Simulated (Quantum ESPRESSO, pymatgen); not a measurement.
# CdO (Monteponite): relaxed cells against the measured structure, part 2 of 2

The experiment: a structure determination of CdO (Monteponite) (doi:10.1007/s002690050229, 1999; from the Crystallography Open Database) gives coordinates of symmetry Fm-3m and, in the standard setting, a = 4.6963 Å, at room temperature. Of 1 other database entry left by a screen for date, conditions and known doubts (one for each paper, copies merged, outliers from papers on other subjects dropped), 1 agrees within 0.3 % on the edges; its volume differs by -0.1 %. The calculations give a static lattice, without the thermal and zero-point expansion that the measured cell holds, so a cell somewhat smaller than measured can be the better one. The base settings aren't converged: a higher cutoff moves the PBE volume by -0.4 %. How near does each level of theory come, and at what cost?

Plane-wave DFT relaxations.

So far, conv a (Å): step 2 (PBE, the base run (Quantum ESPRESSO, GBRV 1.5 ultrasoft)) 4.77; step 3 (PBEsol) 4.70; step 4 (LDA) 4.65; step 5 (vdW-DF-cx) 4.71.

**6. rVV10**

Level of this step: DFT, rVV10, plane waves, GBRV 1.5 ultrasoft potentials, scalar-relativistic, no spin, cell and ions relaxed at zero pressure, no thermal or zero-point expansion (Quantum ESPRESSO).

rVV10 joins a stiff exchange to a nonlocal correlation term; it runs on the PBE potentials.

pw.in reads:

```
&control
  calculation = 'vc-relax'
  pseudo_dir = './'
  outdir = './tmp'
  disk_io = 'none'
  tstress = .true.
  tprnfor = .true.
  forc_conv_thr = 3.89e-04
  etot_conv_thr = 1.0e-4
  nstep = 60
/
&system
  ibrav = 0
  nat = 2
  ntyp = 2
  ecutwfc = 40
  ecutrho = 240
  occupations = 'smearing'
  smearing = 'fd'
  degauss = 0.00367
  input_dft = 'rvv10'
/
&electrons
  conv_thr = 1.0e-08
  mixing_beta = 0.4
  electron_maxstep = 120
/
&ions
/
&cell
  press_conv_thr = 0.15
/
ATOMIC_SPECIES
  Cd 112.414 cd_pbe_v1.uspp.F.UPF
  O 15.999 o_pbe_v1.2.uspp.F.UPF
CELL_PARAMETERS angstrom
  0.00000000 2.34815000 2.34815000
  2.34815000 0.00000000 2.34815000
  2.34815000 2.34815000 0.00000000
ATOMIC_POSITIONS crystal
  Cd 0.00000000 0.00000000 0.00000000
  O 0.50000000 0.50000000 0.50000000
K_POINTS automatic
  10 10 10 0 0 0
```

Run with:

```bash
OMP_NUM_THREADS=1 mpirun -n 4 pw.x -nk 4 -in pw.in > pw.x.log
```

The program printed:

```text
[banner, memory and clock lines left out]
Program PWSCF v.7.5 starts

          URL

     IMPORTANT: XC functional enforced from input :
     Exchange-correlation= RVV10
                           (   1   4  13   4  26   0   0)
     Any further DFT definition will be discarded
     Please, verify this is what you really want

     Message from routine setup:
     using ibrav=0 with symmetry is DISCOURAGED, use correct ibrav instead

     G-vector sticks info
[...]
Computing stress (Cartesian axis) and pressure

     negative rho (up, down):  2.341E-02 0.000E+00
          total   stress  (Ry/bohr**3)                   (kbar)     P=        3.33
[...]
-0.00000000   0.00002266   0.00000000           -0.00        3.33        0.00
   0.00000000   0.00000000   0.00002266            0.00        0.00        3.33

     Message from routine punch:
     Nothing written, as per user request (disk_io='none')

     [... timings left out ...]
[key lines of the parts left out:]
!    total energy              =    -147.28453657 Ry
the Fermi energy is     9.4985 ev
convergence has been achieved in  10 iterations
```

The job ended after 11 s (4 MPI ranks of Arm Neoverse V2, shared host; peak memory 0.36 GiB; 43 s of CPU time).

Conventional cell: a = 4.7818 Å (+1.82 %); volume 13.667 Å³ an atom.

The last calculation, on a fresh basis, leaves +0.33 GPa. That residue limits the comparison, and a cutoff test may show a larger error.

rVV10: volume error +5.6 %, against +4.9 % for PBE; the edges move by 0.22 % at most.

**7. rev-vdW-DF2**

rev-vdW-DF2 pairs the second vdW-DF kernel with a softer exchange; it runs on the PBE potentials.

pw.in: that of step 6 with these lines changed.

```diff
@@ -20,3 +20,3 @@
   degauss = 0.00367
-  input_dft = 'rvv10'
+  input_dft = 'vdw-df2-b86r'
 /
```

The program printed:

```text
[banner, memory and clock lines left out]
Program PWSCF v.7.5 starts

          URL

     IMPORTANT: XC functional enforced from input :
     Exchange-correlation= VDW-DF2-B86R
                           (   1   4  26   0   2   0   0)
     Any further DFT definition will be discarded
     Please, verify this is what you really want

     Message from routine setup:
     using ibrav=0 with symmetry is DISCOURAGED, use correct ibrav instead

[...]
0.00000000   0.00000000   0.00001192            0.00        0.00        1.75

     Message from routine punch:
     Nothing written, as per user request (disk_io='none')

     [... timings left out ...]
Note: The following floating-point exceptions are signalling: IEEE_UNDERFLOW_FLAG
Note: The following floating-point exceptions are signalling: IEEE_UNDERFLOW_FLAG
Note: The following floating-point exceptions are signalling: IEEE_UNDERFLOW_FLAG
Note: The following floating-point exceptions are signalling: IEEE_UNDERFLOW_FLAG
[key lines of the parts left out:]
!    total energy              =    -147.08243957 Ry
the Fermi energy is     9.8427 ev
convergence has been achieved in  10 iterations
```

Run time: 23 s. Hardware: 4 MPI ranks; peak memory 0.36 GiB; 91 s of CPU time.

Conventional cell: a = 4.7377 Å (+0.88 %); volume 13.293 Å³ an atom.

rev-vdW-DF2: volume error +2.7 %, against +4.9 % for PBE; the edges move by 0.70 % at most.

**8. PBE (QE, PseudoDojo)**

Quantum ESPRESSO runs PBE again with another set of potentials, PseudoDojo 0.4.1 norm-conserving, and a cutoff of 1143 eV that wasn't tested.

pw.in: that of step 7 with these lines changed.

```diff
@@ -15,4 +15,4 @@
   ntyp = 2
-  ecutwfc = 40
-  ecutrho = 240
+  ecutwfc = 84
+  ecutrho = 336
   occupations = 'smearing'
@@ -20,3 +20,2 @@
   degauss = 0.00367
-  input_dft = 'vdw-df2-b86r'
 /
@@ -33,4 +32,4 @@
 ATOMIC_SPECIES
-  Cd 112.414 cd_pbe_v1.uspp.F.UPF
-  O 15.999 o_pbe_v1.2.uspp.F.UPF
+  Cd 112.414 Cd.upf
+  O 15.999 O.upf
 CELL_PARAMETERS angstrom
```

The program printed:

```text
[banner, memory and clock lines left out]
Program PWSCF v.7.5 starts

          URL

     Message from routine setup:
     using ibrav=0 with symmetry is DISCOURAGED, use correct ibrav instead

     G-vector sticks info

     bravais-lattice index     =            0
     lattice parameter (alat)  =       6.2754  a.u.
     unit-cell volume          =     174.7447 (a.u.)^3
     number of atoms/cell      =            2
[...]
Total force =     0.000000     Total SCF correction =     0.000000

     Computing stress (Cartesian axis) and pressure

          total   stress  (Ry/bohr**3)                   (kbar)     P=        4.67
[...]
-0.00000000   0.00003177   0.00000000           -0.00        4.67        0.00
  -0.00000000  -0.00000000   0.00003177           -0.00       -0.00        4.67

     Message from routine punch:
     Nothing written, as per user request (disk_io='none')

     [... timings left out ...]
[key lines of the parts left out:]
!    total energy              =    -383.72472996 Ry
the Fermi energy is    12.7844 ev
convergence has been achieved in  11 iterations
```

It took 23 s on 4 MPI ranks; peak memory 0.29 GiB; 91 s of CPU time.

Conventional cell: a = 4.7139 Å (+0.38 %); volume 13.094 Å³ an atom.

The last calculation, on a fresh basis, leaves +0.47 GPa. That residue limits the comparison, and a cutoff test may show a larger error.

PBE (QE, PseudoDojo): volume error +1.1 %, against +4.9 % for PBE; the edges move by 1.20 % at most; the base run's own cutoff isn't converged, which accounts for part at most of it.

**9. All runs together**

```tsv
run	Δa (%)	ΔV (%)	wall time
PBE	+1.59	+4.9	7.3 s
PBEsol	+0.07	+0.2	6 s
LDA	-1.04	-3.1	7.1 s
vdW-DF-cx	+0.31	+0.9	22 s
rVV10	+1.82	+5.6	11 s
rev-vdW-DF2	+0.88	+2.7	23 s
PBE (QE, PseudoDojo)	+0.38	+1.1	23 s
```

Quantum ESPRESSO times are on 4 MPI ranks of Arm Neoverse V2, shared host.

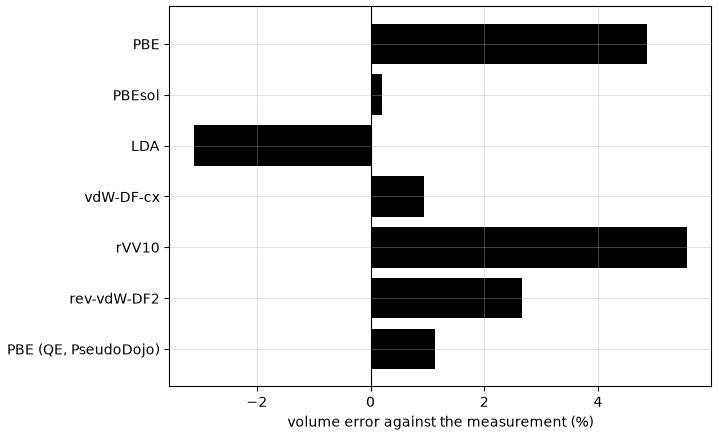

Volume error of each run; bars to the left are cells smaller than measured.

**10. What came out**

| Item | Value |
| --- | --- |
| measured volume | 12.947 Å³ an atom |
| range over the levels shown, base settings | -3.1 to +5.6 % |
| a, PBEsol | 4.6996 Å (measured 4.6963 Å) |

**Reading.** Among the levels shown here at base settings, second runs of a level in another program or with other potentials apart, nearest the measured volume is PBEsol (+0.2 %) and furthest rVV10 (+5.6 %). Thermal and zero-point motion add to the measured volume, from a few tenths of a percent in stiff or open networks to a few percent in soft salts, soft metals and crystals of the lightest elements, and a static lattice lacks it, so the fair target lies somewhat below the measured value, by an amount that wasn't calculated. The order among levels that lie close together is therefore not settled, and convergence was looked at for the base level at most. LDA and PBE bracket the measured volume, as they mostly do. PBE (QE, PseudoDojo) lands -3.7 points from the PBE run with GBRV potentials; the base run's own cutoff isn't converged, which accounts for part at most of it. A further PBE run with a higher cutoff moved an edge by 0.14 % and the volume by -0.4 %, so the base settings aren't converged to better than that, and agreement or rank within it isn't safe. Among the Quantum ESPRESSO levels shown, wall times run from 6 s (PBEsol) to 23 s (rev-vdW-DF2); they depend on the number of relaxation steps and on a shared host as well as on the functional. The series held 9 more runs that this account leaves out, of which 2 used unsound settings on purpose. A further level at base settings is among them, so «nearest», «furthest» and the ranges hold for the levels shown alone.

[Logs are printed without paths, hosts, clocks, repeated set-up lines and the standing remarks that a program may print on its own settings, such as how far it seeks lower states.]

[Hosts, paths, dates, database ids (printed as entryN), source tags and the programs' standing remarks are cut or masked in the printed files.]

[Quantum ESPRESSO's closing line is left out.]
